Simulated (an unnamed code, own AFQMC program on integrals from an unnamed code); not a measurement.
# CuB (singlet): quantum Monte Carlo beside coupled cluster at distance Cu1–B2 = 3.569 Å, def2-SVP

How near does AFQMC come to the top of the ladder for CuB (singlet)?

Program: unnamed code, Gaussian basis, and an in-house AFQMC program on its integrals; all values are calculated. Level of theory: def2-SVP, frozen cores. These are calculated values, not measurements.

The runs, in order: PBE (unrestricted); r2SCAN (unrestricted); PBE0 (unrestricted); B3LYP (unrestricted); wB97M-V (unrestricted); B2PLYP (unrestricted); CCSD(T) on RHF; Phaseless AFQMC, CISD trial on RHF; Phaseless AFQMC, single-determinant trial on RHF; UHF; CCSD(T) on UHF; Phaseless AFQMC, CISD trial on UHF; Phaseless AFQMC, single-determinant trial on UHF.

7 further runs of the same task are left out: 7 that didn't finish. Runs told in other sessions of the task aren't counted.

**1. The geometry**

The geometry derives from a PBE0/def2-TZVP stationary point (not a proven minimum). One bond is set to the value named and the two fragments are kept rigid.

2 atoms, charge 0, spin multiplicity 1.

Atoms are counted from 1 here; the program's logs count them from 0.

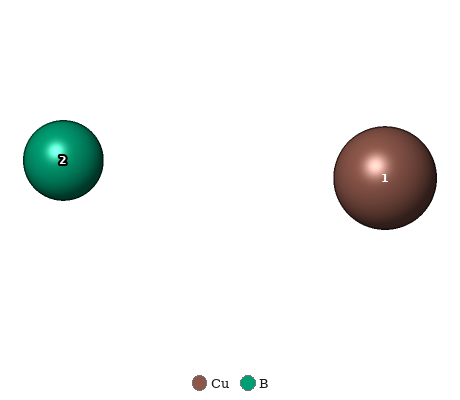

The structure; copper brown, boron teal; atoms are numbered from 1 in the order of the file.

**2. PBE (unrestricted)**

Input file in.yaml:

```yaml
crystal:
  periodic: [false, false, false]
  atoms:
    - {symbol: Cu, position_ang: [0.000000, 0.000000, 0.000000]}
    - {symbol: B, position_ang: [0.000000, 0.000000, 3.569000]}
basis:
  gaussian: {orbitals: def2-SVP}
magnetization: {spin_polarized: true, initial_magnetization: 0}
hamiltonian: {xc: {name: PBE}}
output: {orbitals: {seedname: orbitals}}
```

On the command line:

```bash
$ dft run in.yaml --threads 1 --pin off --events-out ev --progress --plain --max-ram 1382MiB
```

The log of the run:

```text
Functional definition: PBE
  name "PBE"
  cite "Perdew, Burke & Ernzerhof, Phys. Rev. Lett. 77, 3865 (1996) doi:10.1103/PhysRevLett.77.3865"
  parent pbe
  parameter kappa = 0.804
  parameter beta = 0.06672455060314922
  exchange = pbe_x(kappa = kappa, mu = beta*pi^2/3)
  correlation = pbe_c(beta = beta)
538 factors; their error is unknown
mean field evaluation 1: about -45288.4689 eV, gradient 3.6e1 eV
mean field evaluation 2: about -44086.1178 eV, gradient 2.3e2 eV
mean field evaluation 4: about -45295.0885 eV, gradient 9.7e0 eV
mean field evaluation 8: about -45295.0890 eV, gradient 9.7e0 eV
mean field evaluation 16: about -45295.3767 eV, gradient 1.2e-5 eV
mean field evaluation 32: about -45295.4322 eV, gradient 3.1e-2 eV
mean field evaluation 64: about -45295.3705 eV, gradient 7.3e-1 eV
mean field evaluation 96: about -45295.1775 eV, gradient 3.1e-1 eV
mean field evaluation 128: about -45295.4062 eV, gradient 1.5e0 eV
mean field evaluation 160: about -45295.1599 eV, gradient 1.6e0 eV
mean field evaluation 192: about -45294.4860 eV, gradient 6.0e0 eV
mean field -45295.43378830 eV, -1664.5764893723 hartree, gradient 6.6e-6 eV, S^2 0.438442; 16 other end points of the search recorded, 0 dependent functions left out
reference -45295.43382717 eV, -1664.5764908006 hartree; 17, 17 occupied and 28, 28 virtual orbitals, 538 factors
Total energy: -45295.43382717 eV, -1664.5764908006 hartree
```

Wall time 9.5 s (1 thread of Intel Xeon Platinum 8488C (Sapphire Rapids), shared host).

From the report: ⟨S²⟩ of the determinant 0.438 (pure singlet: 0.00).

**3. r2SCAN (unrestricted)**

in.yaml: that of step 2 with these lines changed.

```diff
@@ -8,3 +8,2 @@
 magnetization: {spin_polarized: true, initial_magnetization: 0}
-hamiltonian: {xc: {name: PBE}}
-output: {orbitals: {seedname: orbitals}}
+hamiltonian: {xc: {name: r2SCAN}}
```

The command is unchanged.

The log of the run, shortened:

```text
Functional definition: r2SCAN
  name "r2SCAN"
  cite "Furness, Kaplan, Ning, Perdew & Sun, J. Phys. Chem. Lett. 11, 8208 (2020) doi:10.1021/acs.jpclett.0c02405"
  cite "Furness, Kaplan, Ning, Perdew & Sun, J. Phys. Chem. Lett. 11, 9248 (2020) doi:10.1021/acs.jpclett.0c03077"
  parent r2scan
[...]
538 factors; their error is unknown
[...]
mean field -45302.24391224 eV, -1664.8267568108 hartree, gradient 2.6e-6 eV, S^2 0.759673; 26 other end points of the search recorded, 0 dependent functions left out
reference -45302.24393529 eV, -1664.8267576582 hartree; 17, 17 occupied and 28, 28 virtual orbitals, 538 factors
Total energy: -45302.24393529 eV, -1664.8267576582 hartree
```

Wall time 34 s (1 thread of Intel Xeon Platinum 8488C (Sapphire Rapids), shared host).

From the report: ⟨S²⟩ of the determinant 0.760 (pure singlet: 0.00). The determinant of r2SCAN (⟨S²⟩ 0.76) is far from a pure spin state, so its energy mixes those of several spin states; that is harmless only where they are near-degenerate.

**4. PBE0 (unrestricted)**

in.yaml: that of step 3 with these lines changed.

```diff
@@ -8,2 +8,3 @@
 magnetization: {spin_polarized: true, initial_magnetization: 0}
-hamiltonian: {xc: {name: r2SCAN}}
+hamiltonian: {xc: {name: PBE0}}
+output: {orbitals: {seedname: orbitals}}
```

Launched as before.

The log of the run, shortened:

```text
Functional definition: PBE0
  name "PBE0"
  cite "Adamo & Barone, J. Chem. Phys. 110, 6158 (1999) doi:10.1063/1.478522"
  cite "Perdew, Burke & Ernzerhof, Phys. Rev. Lett. 77, 3865 (1996) doi:10.1103/PhysRevLett.77.3865"
  parent pbe
[...]
492 factors; integrals over basis functions are off by at most 2.7e-4 eV
[...]
mean field -45295.76076383 eV, -1664.5885055014 hartree, gradient 8.2e-7 eV, S^2 0.766455; 10 other end points of the search recorded, 0 dependent functions left out
reference -45295.76079710 eV, -1664.5885067241 hartree; 17, 17 occupied and 28, 28 virtual orbitals, 492 factors
Total energy: -45295.76079710 eV, -1664.5885067241 hartree
```

Run time: 7 s. Hardware: 1 thread of Intel Xeon Platinum 8488C (Sapphire Rapids), shared host.

From the report: ⟨S²⟩ of the determinant 0.766 (pure singlet: 0.00). The determinant of PBE0 (⟨S²⟩ 0.77) is far from a pure spin state, so its energy mixes those of several spin states; that is harmless only where they are near-degenerate.

**5. B3LYP (unrestricted)**

in.yaml: that of step 4 with these lines changed.

```diff
@@ -8,3 +8,2 @@
 magnetization: {spin_polarized: true, initial_magnetization: 0}
-hamiltonian: {xc: {name: PBE0}}
-output: {orbitals: {seedname: orbitals}}
+hamiltonian: {xc: {name: B3LYP}}
```

Launched as before.

The log of the run, shortened:

```text
Functional definition: B3LYP
  name "B3LYP"
  cite "Stephens, Devlin, Chabalowski & Frisch, J. Phys. Chem. 98, 11623 (1994) doi:10.1021/j100096a001"
  cite "Becke, Phys. Rev. A 38, 3098 (1988) doi:10.1103/PhysRevA.38.3098"
  cite "Lee, Yang & Parr, Phys. Rev. B 37, 785 (1988) doi:10.1103/PhysRevB.37.785"
  cite "Vosko, Wilk & Nusair, Can. J. Phys. 58, 1200 (1980) doi:10.1139/p80-159"
[...]
492 factors; integrals over basis functions are off by at most 2.7e-4 eV
[...]
mean field -45304.99336640 eV, -1664.9277973879 hartree, gradient 8.3e-6 eV, S^2 0.696001; 10 other end points of the search recorded, 0 dependent functions left out
reference -45304.99357708 eV, -1664.9278051301 hartree; 17, 17 occupied and 28, 28 virtual orbitals, 492 factors
Total energy: -45304.99357708 eV, -1664.9278051301 hartree
```

Run time: 7.5 s. Hardware: 1 thread of Intel Xeon Platinum 8488C (Sapphire Rapids), shared host.

From the report: ⟨S²⟩ of the determinant 0.696 (pure singlet: 0.00). The determinant of B3LYP (⟨S²⟩ 0.70) is far from a pure spin state, so its energy mixes those of several spin states; that is harmless only where they are near-degenerate.

**6. wB97M-V (unrestricted)**

in.yaml: that of step 5 with these lines changed.

```diff
@@ -8,2 +8,3 @@
 magnetization: {spin_polarized: true, initial_magnetization: 0}
-hamiltonian: {xc: {name: B3LYP}}
+hamiltonian: {xc: {name: wB97M-V}}
+output: {orbitals: {seedname: orbitals}}
```

Launched as before.

The log of the run, shortened:

```text
Functional definition: wB97M-V
  name "wB97M-V"
  cite "Mardirossian & Head-Gordon, J. Chem. Phys. 144, 214110 (2016) doi:10.1063/1.4952647"
  cite "Becke, J. Chem. Phys. 107, 8554 (1997) doi:10.1063/1.475007"
  cite "Vydrov & Van Voorhis, J. Chem. Phys. 133, 244103 (2010) doi:10.1063/1.3521275"
  # Of w^i u^j: cxij and so on, Table III.
[...]
  gx(w, u) = 1 - cx + cx01*u + cx10*w
  gss(w, u) = css00 + css04*u^4 + css10*w + css20*w^2 + css43*w^4*u^3
  gos(w, u) = cos00 + cos10*w + (cos20 + cos21*u)*w^2 + (cos60 + cos61*u)*w^6
[...]
      + integral(e_c_pw_mod_opposite_spin*gos(b97_w_opposite, b97_u_opposite)) + vv10(b, c)
492 factors; integrals over basis functions are off by at most 2.7e-4 eV
100 factors; integrals over basis functions are off by at most 1.3e-4 eV
[...]
mean field -45300.61083652 eV, -1664.7667423852 hartree, gradient 8.0e-6 eV, S^2 0.791759; 8 other end points of the search recorded, 0 dependent functions left out
reference -45300.61087954 eV, -1664.7667439663 hartree; 17, 17 occupied and 28, 28 virtual orbitals, 492 factors
Total energy: -45300.61087954 eV, -1664.7667439663 hartree
```

It took 20 s on 1 thread of Intel Xeon Platinum 8488C (Sapphire Rapids), shared host.

From the report: ⟨S²⟩ of the determinant 0.792 (pure singlet: 0.00). The determinant of wB97M-V (⟨S²⟩ 0.79) is far from a pure spin state, so its energy mixes those of several spin states; that is harmless only where they are near-degenerate.

**7. B2PLYP (unrestricted)**

in.yaml: that of step 6 with these lines changed.

```diff
@@ -8,3 +8,3 @@
 magnetization: {spin_polarized: true, initial_magnetization: 0}
-hamiltonian: {xc: {name: wB97M-V}}
-output: {orbitals: {seedname: orbitals}}
+hamiltonian: {xc: {name: B2PLYP}}
+correlation: {electrons: outside_noble_gas}
```

Same command.

The log of the run, shortened:

```text
Functional definition: B2PLYP
  name "B2PLYP"
  cite "Grimme, J. Chem. Phys. 124, 034108 (2006) doi:10.1063/1.2148954"
  cite "Becke, Phys. Rev. A 38, 3098 (1988) doi:10.1103/PhysRevA.38.3098"
  cite "Lee, Yang & Parr, Phys. Rev. B 37, 785 (1988) doi:10.1103/PhysRevB.37.785"
[...]
492 factors; integrals over basis functions are off by at most 2.7e-4 eV
[...]
mean field -45290.75072982 eV, -1664.4043901476 hartree, gradient 3.8e-8 eV, S^2 0.869252; 11 other end points of the search recorded, 0 dependent functions left out
10 core orbitals not correlated: weight in the atoms' cores, before any rotation towards them, 1.000 or more for the frozen orbitals, at most 0.000 for the correlated occupied ones
reference -45290.75086074 eV, -1664.4043949585 hartree; 7, 7 occupied and 28, 28 virtual orbitals, 492 factors
second order -10.61191819 eV of doubles, -0.00000000 eV of singles
Total energy: -45293.61607865 eV, -1664.5096897747 hartree
```

Run time: 9 s. Hardware: 1 thread of Intel Xeon Platinum 8488C (Sapphire Rapids), shared host.

From the report: ⟨S²⟩ of the determinant 0.869 (pure singlet: 0.00). The determinant of B2PLYP (⟨S²⟩ 0.87) is far from a pure spin state, so its energy mixes those of several spin states; that is harmless only where they are near-degenerate.

**8. CCSD(T) on RHF**

Input file in.yaml:

```yaml
crystal:
  periodic: [false, false, false]
  atoms:
    - {symbol: Cu, position_ang: [0.000000, 0.000000, 0.000000]}
    - {symbol: B, position_ang: [0.000000, 0.000000, 3.569000]}
basis:
  gaussian: {orbitals: def2-SVP}
magnetization: {spin_polarized: false}
correlation: {method: ccsd_t, electrons: outside_noble_gas, hamiltonian_folder: ham}
```

Launched as before.

The log of the run, shortened:

```text
Functional definition: HF
  name "HF"
  cite "Fock, Z. Phys. 61, 126 (1930) doi:10.1007/BF01340294"
  parent pbe
[...]
492 factors; integrals over basis functions are off by at most 2.7e-4 eV
[...]
mean field -45256.32810974 eV, -1663.1393821921 hartree, gradient 1.7e-6 eV, S^2 0.000000; 1 other end points of the search recorded, 0 dependent functions left out; unrestricted orbitals would lower it
unrestricted determinant -45257.73654946 eV, -1663.1911413970 hartree, S^2 0.9394
10 core orbitals not correlated: weight in the atoms' cores, before any rotation towards them, 1.000 or more for the frozen orbitals, at most 0.000 for the correlated occupied ones
reference -45256.32810974 eV, -1663.1393821921 hartree; 7, 7 occupied and 28, 28 virtual orbitals, 492 factors
second order -9.59360043 eV of doubles, -0.00000000 eV of singles
cycle   1  -8.83173306 eV  change    5.0e-1 eV  update   1.5e-1
[...]
cycle  18  -9.82604994 eV  change    3.3e-6 eV  update   2.8e-6
perturbative correction -0.53843933 eV, -0.0197872804 hartree
WARN: these amplitudes may be one of several solutions (largest doubles amplitude 0.43, level shift 0.97 eV)
Total energy: -45266.69259902 eV, -1663.5202701476 hartree
```

Wall time 1.3 s (1 thread of Intel Xeon Platinum 8488C (Sapphire Rapids), shared host).

From the report: correlation -10.3645 eV; T1 0.032; largest double amplitude 0.43. The report flags that the cluster equations may have other roots.

This run also writes the integrals to the folder ham.

**9. Phaseless AFQMC, CISD trial on RHF**

It reads the integrals that the CCSD(T) run on this determinant wrote.

On the command line:

```bash
$ afqmc ham --method phaseless --trial cisd --walkers 60 --populations 1 --least-time 40 --time-step 0.005 --steps-per-block 50 --equilibration-blocks 40 --max-blocks 300 --target-error 0.0009 --factor-cut 1e-05 --seed 7270 --release-times 0.24,0.6,1.2,1.8,2.6 --release-step 0.04 --release-every 4 --taylor-order 6
```

The log of the run:

```text
orbitals 35  electrons 7 7  factors 267 of 492
reference energy -1663.13938219 Eh
CCSD correlation -0.36110035 Eh in 18 cycles, weight of the determinant in the CISD state 0.7259
energy of the start -1663.500482 Eh
 block  time / (1/Eh)  mean weight  energy / Eh
     1     0.250  0.9983  -1663.501395
     2     0.500  1.0025  -1663.510464
     3     0.750  0.9988  -1663.502119
     4     1.000  0.9985  -1663.507926
     5     1.250  0.9978  -1663.497920
     6     1.500  1.0000  -1663.510542
     7     1.750  0.9993  -1663.529489
     8     2.000  1.0004  -1663.513685
     9     2.250  0.9999  -1663.516552
    10     2.500  0.9985  -1663.524961
    17     4.250  1.0007  -1663.500170
    25     6.250  0.9999  -1663.519364
    33     8.250  1.0001  -1663.509275
    41    10.250  0.9985  -1663.514929
    49    12.250  1.0024  -1663.532278
    57    14.250  0.9986  -1663.512235
    65    16.250  0.9999  -1663.519849
    73    18.250  1.0016  -1663.506114
    81    20.250  0.9994  -1663.529696
    89    22.250  0.9856  -1663.489412
    97    24.250  1.0019  -1663.498788
   105    26.250  0.9961  -1663.528227
   113    28.250  1.0023  -1663.519892
   121    30.250  1.0001  -1663.505799
   129    32.250  1.0041  -1663.477926
   137    34.250  1.0006  -1663.519787
   145    36.250  1.0022  -1663.525959
   153    38.250  1.0077  -1663.521724
   161    40.250  1.0018  -1663.503722
   169    42.250  1.0016  -1663.510855
   177    44.250  1.0012  -1663.497854
   185    46.250  0.9988  -1663.525149
   193    48.250  0.9993  -1663.490933
   201    50.250  1.0018  -1663.481190
   209    52.250  0.9985  -1663.531371
   217    54.250  1.0029  -1663.516234
   225    56.250  1.0003  -1663.475502
   233    58.250  1.0001  -1663.508145
   241    60.250  1.0033  -1663.503346
   249    62.250  0.9979  -1663.489003
   257    64.250  1.0001  -1663.474725
   265    66.250  1.0003  -1663.499074
   273    68.250  0.9980  -1663.517712
   281    70.250  1.0070  -1663.541750
   289    72.250  0.9979  -1663.487659
   297    74.250  0.9985  -1663.474062
   305    76.250  1.0001  -1663.477236
   313    78.250  0.9985  -1663.561945
   321    80.250  0.9979  -1663.473346
   329    82.250  1.0027  -1663.512087
   337    84.250  1.0013  -1663.509375
blocks merged  error / Eh  count
     1  0.001069  300
     2  0.001120  150
     4  0.001192  75
     8  0.001412  37
    16  0.001301  18
    32  0.001262  9
released: time / (1/Eh)  energy / Eh  error  mean overlap
  0.24  -1663.508513  0.002843  0.9918
  0.60  -1663.513588  0.003208  0.9995
  1.20  -1663.511672  0.007560  1.0357
  1.80  -1663.494387  0.010118  1.0233
  2.60  -1663.495010  0.043492  1.0210
energy -1663.505502 +/- 0.001412 Eh
```

Energy -45266.2907 ± 0.0384 eV. Caveats: constraint bias not in the error; error above the target; other roots.

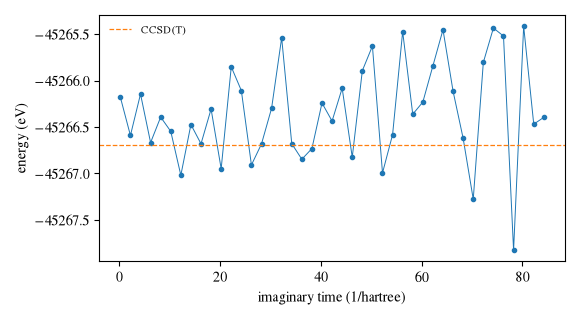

Block energies along the walk.

**10. Phaseless AFQMC, single-determinant trial on RHF**

It reads the integrals that the CCSD(T) run on this determinant wrote.

On the command line:

```bash
$ afqmc ham --method phaseless --trial hf --walkers 120 --populations 1 --least-time 40 --time-step 0.005 --steps-per-block 20 --equilibration-blocks 160 --max-blocks 600 --target-error 0.0027 --factor-cut 1e-05 --seed 2651 --taylor-order 6
```

The log of the run:

```text
orbitals 35  electrons 7 7  factors 267 of 492
reference energy -1663.13938219 Eh
CCSD correlation -0.36110035 Eh in 18 cycles, weight of the determinant in the CISD state 0.7259
energy of the start -1663.139382 Eh
 block  time / (1/Eh)  mean weight  energy / Eh
     1     0.100  1.0034  -1663.265359
     2     0.200  1.0035  -1663.337931
     3     0.300  1.0030  -1663.392730
     4     0.400  1.0027  -1663.419567
     5     0.500  1.0047  -1663.430576
     6     0.600  1.0023  -1663.445100
     7     0.700  1.0006  -1663.440925
     8     0.800  1.0008  -1663.441324
     9     0.900  1.0006  -1663.426382
    10     1.000  1.0030  -1663.439431
    20     2.000  1.0014  -1663.450825
    39     3.900  1.0024  -1663.510993
    58     5.800  1.0005  -1663.538721
    77     7.700  1.0000  -1663.551691
    96     9.600  1.0014  -1663.454216
   115    11.500  1.0016  -1663.493046
   134    13.400  0.9990  -1663.471779
   153    15.300  0.9997  -1663.549172
   172    17.200  1.0002  -1663.553190
   191    19.100  1.0025  -1663.490909
   210    21.000  1.0001  -1663.477074
   229    22.900  1.0056  -1663.521963
   248    24.800  0.9989  -1663.475645
   267    26.700  1.0007  -1663.539721
   286    28.600  1.0027  -1663.509049
   305    30.500  1.0028  -1663.505966
   324    32.400  0.9954  -1663.500056
   343    34.300  1.0021  -1663.469822
   362    36.200  0.9957  -1663.467053
   381    38.100  1.0038  -1663.531310
   400    40.000  1.0037  -1663.501172
   419    41.900  1.0014  -1663.461272
   438    43.800  0.9993  -1663.508256
   457    45.700  0.9998  -1663.457347
   476    47.600  1.0001  -1663.514654
   495    49.500  0.9929  -1663.418123
   514    51.400  0.9998  -1663.566456
   533    53.300  1.0016  -1663.501020
   552    55.200  1.0005  -1663.465675
   571    57.100  0.9978  -1663.435666
   590    59.000  0.9982  -1663.482074
   609    60.900  1.0012  -1663.574397
   628    62.800  0.9983  -1663.497609
   647    64.700  1.0014  -1663.505572
   666    66.600  0.9972  -1663.441634
   685    68.500  1.0015  -1663.513942
   704    70.400  0.9992  -1663.516421
   723    72.300  1.0014  -1663.503557
   742    74.200  1.0028  -1663.443088
blocks merged  error / Eh  count
     1  0.001518  600
     2  0.001883  300
     4  0.002138  150
     8  0.002295  75
    16  0.002474  37
    32  0.002930  18
    64  0.002676  9
energy -1663.499901 +/- 0.002930 Eh
```

Energy -45266.1383 ± 0.0797 eV. Caveats: constraint bias not in the error; other roots.

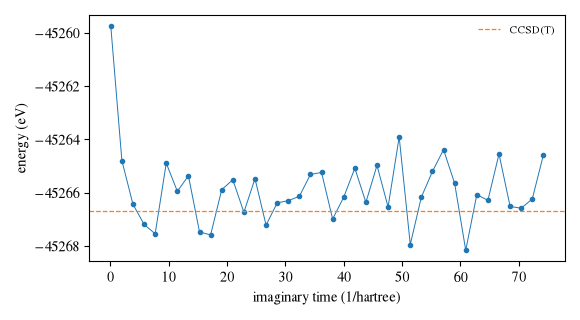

Block energies along the walk.

**11. UHF**

Input file in.yaml:

```yaml
crystal:
  periodic: [false, false, false]
  atoms:
    - {symbol: Cu, position_ang: [0.000000, 0.000000, 0.000000]}
    - {symbol: B, position_ang: [0.000000, 0.000000, 3.569000]}
basis:
  gaussian: {orbitals: def2-SVP}
magnetization: {spin_polarized: true, initial_magnetization: 0}
hamiltonian: {xc: hf}
output: {orbitals: {seedname: orbitals}}
```

On the command line:

```bash
$ dft run in.yaml --threads 1 --pin off --events-out ev --progress --plain --max-ram 1382MiB
```

The log of the run, shortened:

```text
Functional definition: HF
  name "HF"
  cite "Fock, Z. Phys. 61, 126 (1930) doi:10.1007/BF01340294"
  parent pbe
[...]
492 factors; integrals over basis functions are off by at most 2.7e-4 eV
[...]
mean field -45257.73654948 eV, -1663.1911413978 hartree, gradient 6.6e-6 eV, S^2 0.939396; 13 other end points of the search recorded, 0 dependent functions left out
reference -45257.73654948 eV, -1663.1911413978 hartree; 17, 17 occupied and 28, 28 virtual orbitals, 492 factors
Total energy: -45257.73654948 eV, -1663.1911413978 hartree
```

Wall time 3.6 s (1 thread of Intel Xeon Platinum 8488C (Sapphire Rapids), shared host).

From the report: ⟨S²⟩ of the determinant 0.939 (pure singlet: 0.00). The determinant of HF (⟨S²⟩ 0.94) is far from a pure spin state, so its energy mixes those of several spin states; that is harmless only where they are near-degenerate.

(Continued in part 2 of 2.)
